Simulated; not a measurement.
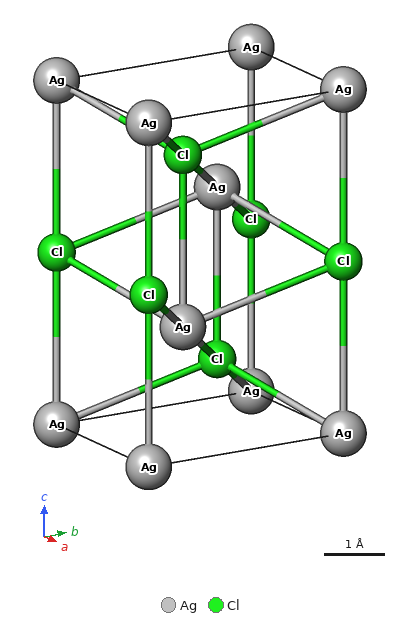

*The structure as given in the input (ball-and-stick view of the cell 3 times as large as that of the calculation, set on its symmetry axes, seen slightly off an axis).*

Near neighbours in the crystal (not all of them lie inside the picture): Ag has 8 Cl at 2.91 to 2.99 Å; Cl has 8 Ag at 2.91 to 2.99 Å.

Field-gradient calculation, with input and output: AgCl

The run: field-gradient calculation of AgCl (R-3m, 2 atoms in the cell). Method and program: DFT, PBE, PAW with the program's default frozen-core files, scalar-relativistic, no spin polarisation.

The structure derives from a Materials Project entry. It belongs to a series of runs on one base structure; here: equal xy, yz and zx shear strains of -2 %, PAW files.

The input:
```yaml
crystal:
  lattice:
    - [3.433973, -0.03433973, -0.03433973]
    - [-0.03433973, 3.433973, -0.03433973]
    - [-0.03433973, -0.03433973, 3.433973]
  atoms:
    - { symbol: Ag, position: [0.0, 0.0, 0.0] }
    - { symbol: Cl, position: [0.5, 0.5, 0.5] }
kpoints:
  mp_grid: { grid: [9, 9, 9] }
scf:
  occupations: { method: fermi_dirac, width: 0.01 }
hamiltonian:
  xc: pbe
  pseudopotentials: { kind: paw }
output:
  forces: true
  stress: true
  eigenvalues: true
  efg: { contact_densities: true }
```

Hardware: 1 thread of Intel Xeon (Granite Rapids), 64 GiB of memory available, shared host.

Launched with:
```bash
dft run input.yaml --threads 1 --pin off --max-ram 3072MiB --backend cpu --events-out ev --progress --plain --runs-dir out
```

The program's output:
```
Ag: output.efg is read without spin–orbit coupling, which moves field gradients at and beside such atoms by some per cent and up to a factor of two; PAW files take it under magnetization.noncollinear and magnetization.spin_orbit
Engine: dft, x86_64-unknown-linux-gnu
Pseudopotentials: kind: paw
Pseudopotential: Ag, paw, valence charge 19, recommended cutoff 420 eV (normal), Ag.paw
Pseudopotential: Cl, paw, valence charge 7, recommended cutoff 420 eV (normal), Cl.paw
Functional definition: PBE
  parameter kappa = 0.804
  parameter beta = 0.06672455060314922
  exchange = pbe_x(kappa = kappa, mu = beta*pi^2/3)
  correlation = pbe_c(beta = beta)
Crystal: 2 atoms, lattice volume = 40.482 Å³
Basis set: ecut = 420 eV, 781 PW (Γ), exchange–correlation on 48×48×48 points (8 copies of the dense FFT grid, shifted against one another)
Bands: 17, of which v1, the nominal top of the filled ones, is band 13 counted from 1 (12 counted from 0)
Symmetry: 12 space group operations
Space group: R-3m (ITA 166), of the structure as read, at distance tolerance 3.4e-5 Å
k-points: 85 of 729
Non-local potential: Ag, projectors of the file, l = 0: 3, l = 1: 2, l = 2: 2, l = 3: 1
Non-local potential: Cl, projectors of the file, l = 0: 2, l = 1: 2, l = 2: 2
PAW form: soft (Blöchl's): semilocal exchange-correlation on the pseudo side does not see the compensation charge
PAW one-centre angular grid: Ag, 590 points (default); XC on 64 Gauss nodes
PAW one-centre angular grid: Cl, 110 points (default); XC on 64 Gauss nodes
Initial density: superposition of atomic densities (neutral atoms: chi_scale 0, normalization atom), corrected by the library's trained network
Initial wavefunctions: pseudopotential atomic-orbital guess
Functional: x = pbe(κ = 0.804, μ = 0.2195149727645171), c = pbe(β = 0.06672455060314922)
SCF iter   1: F=—  HF=-8670.621666 eV  |F-HF|=—  |Δ(HF+E_count)|=         —  Δρ=1.63e-3  dr2=6.21e-4  ethr=1.77e-3  ⟨swp⟩=5.1  Hψ=7017  notcnv=0
preconditioner: auto → none  [insulator: Δε(μ)=0.555 eV  Ē_g=11.076 eV  σ=0.010 eV  W_gap=1.00  n_scr=6 (ndim 8)  ℏωp=24.8 eV  f_vac=0.000  D(μ)=0.00/eV (n_scr^D=0)  ε∞_Penn≈6.0]
SCF iter   2: F=—  HF=-8670.622028 eV  |F-HF|=—  |Δ(HF+E_count)|=   3.63e-4  Δρ=9.63e-4  dr2=1.82e-4  ethr=2.39e-6  ⟨swp⟩=2.6  Hψ=3621  notcnv=0
SCF iter   3: F=—  HF=-8670.621990 eV  |F-HF|=—  |Δ(HF+E_count)|=   3.84e-5  Δρ=4.49e-4  dr2=1.70e-5  ethr=7.00e-7  ⟨swp⟩=2.5  Hψ=2324  notcnv=0
SCF iter   4: F=—  HF=-8670.622016 eV  |F-HF|=—  |Δ(HF+E_count)|=   2.66e-5  Δρ=7.20e-5  dr2=7.05e-7  ethr=6.53e-8  ⟨swp⟩=2.6  Hψ=2293  notcnv=0
iter 5 did not close the SCF: its close was put off for the readings that it lacked (scf_convergence_deferred on its scf_iter line)
SCF iter   5: F=-8670.622016 eV  HF=-8670.622016 eV  |F-HF|=2.25e-8  |Δ(HF+E_count)|=   1.10e-7  Δρ=1.45e-5  dr2=3.66e-8  ethr=2.71e-9  ⟨swp⟩=2.8  Hψ=2323  notcnv=0
SCF iter   6: F=-8670.622016 eV  HF=-8670.622016 eV  |F-HF|=5.22e-10  |Δ(HF+E_count)|=   3.72e-8  Δρ=2.67e-6  dr2=3.06e-9  ethr=1.41e-10  ⟨swp⟩=2.0  Hψ=4767  notcnv=0
SCF 1 converged in 6 iterations: F = -8670.622016 eV  dr2 = 3.06e-9
  greatest PAW one-centre occupation: 1.000 electrons in one spin orbital (limit 2), on the Ag atom at site 0 (counted from 0), in its partial waves of l = 0
SCF converged after 6 iterations
Free energy (F): -8670.622016 eV
Harris-Foulkes:  -8670.622016 eV  (|F-HF|=5.22e-10)
Internal energy: -8670.622016 eV  (E = F + TS)
E sigma→0 (E₀):  -8670.622016 eV
Fermi energy:    8.722671 eV
--- Per-component energies (eV) ---
  E_band       = -341.828874
  E_kinetic    = 688.422137
  E_local      = -3086.451965  (includes V_loc(G=0)·N_el)
  E_nonlocal   = 112.767954
  E_hartree    = 1355.384393
  E_xc         = -289.699325
  E_vxc        = -353.780190  (∫ρ·V_xc dr)
  E_paw        = -4564.698556  (= ΣΔE_a)
  E_vpaw       = -413.558142  (= ΣTr[D̂ρ^β])
  E_aug_tail   = 0.000408  (compensation charges beyond the density's cutoff)
  E_ewald      = -2886.347062
  E_smearing   = -0.000000  (= −TS)
  E_closure    = -0.000000  (closes the sum)
  Σ components = -8670.622016   (vs F -8670.622016, Δ=0.00e0)
--- Forces (eV/Å), atoms counted from 1 ---
  atom   1  Ag     0.00000000     0.00000000     0.00000000
  atom   2  Cl    -0.00000000    -0.00000000     0.00000000
  max |Σ_I F_I| component: 2.89e-30 eV/Å
--- Stress (GPa, compression-positive) ---
       -0.082900      -0.235621      -0.235621
       -0.235621      -0.082900      -0.235621
       -0.235621      -0.235621      -0.082900
  P = ⅓ Tr σ = -0.0829 GPa (-0.829 kbar)
--- PAW observables at the nuclei: V_zz in 10²¹ V/m², potentials from the cell's mean, atoms counted from 1 ---
  atom   1  Ag V_zz =    -0.832436   η = 0.0000   by run symmetry: allowed
            electrostatic potential = -7476.044451 V   contact ρ = 948336.495550 e/Å³
  atom   2  Cl V_zz =    +1.457823   η = 0.0000   by run symmetry: allowed
            electrostatic potential = -1778.881907 V   contact ρ = 24098.497402 e/Å³
--- Band table (eV; the first three rows and the last of 85) ---
  k-point 0: bands = ["-81.1599", "-44.6877", "-44.6877", "-44.6858", "-6.1649", "5.6941", "5.6941", "6.6068", "6.6392", "6.6392", "6.8143", "6.9506", "6.9506", "8.9894", "17.7439", "17.7439", "21.9382"]
  k-point 1: bands = ["-81.1598", "-44.6886", "-44.6876", "-44.6860", "-6.1152", "5.5407", "5.7099", "6.2610", "6.3518", "6.5178", "6.6367", "7.2647", "7.2785", "9.5997", "17.7402", "17.7774", "21.2205"]
  k-point 2: bands = ["-81.1597", "-44.6912", "-44.6874", "-44.6860", "-5.9841", "4.7787", "5.7482", "5.8950", "6.0242", "6.4869", "6.6519", "7.7174", "7.7592", "10.6408", "17.2775", "17.7286", "20.0226"]
  k-point 84: bands = ["-81.1589", "-44.6957", "-44.6957", "-44.6932", "-5.0732", "4.1280", "4.1778", "4.2499", "6.8928", "6.8956", "7.9264", "8.1335", "8.2479", "12.8280", "13.3414", "13.5810", "16.0103"]
```

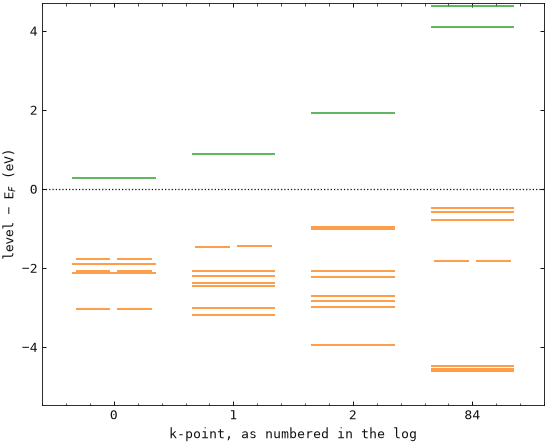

*Kohn–Sham levels near the Fermi level (dotted) at the few k-points that the log prints; levels within 0.02 eV of each other stand side by side.*

Among these points the highest filled and lowest empty levels are 0.74 eV apart; the gap on the full mesh, 0.55 eV, has an edge at a point that isn't printed.

Key numbers:

- outcome: converged
- space group (tolerance 0.01 Å): R-3m (166)
- electrons treated: 26
- free energy: −8670.6220 eV
- Fermi energy: 8.723 eV
- gap on the k-point mesh: 0.55 eV
- pressure: −0.08 GPa
- field gradient V_zz (10²¹ V/m²): Ag −0.83, Cl 1.46
- largest force (length of the vector): under 0.001 eV/Å
- wall time: 2.3 s
- peak memory: 0.43 GiB

Notes:

Warnings of the run: the field gradients leave out spin–orbit coupling.
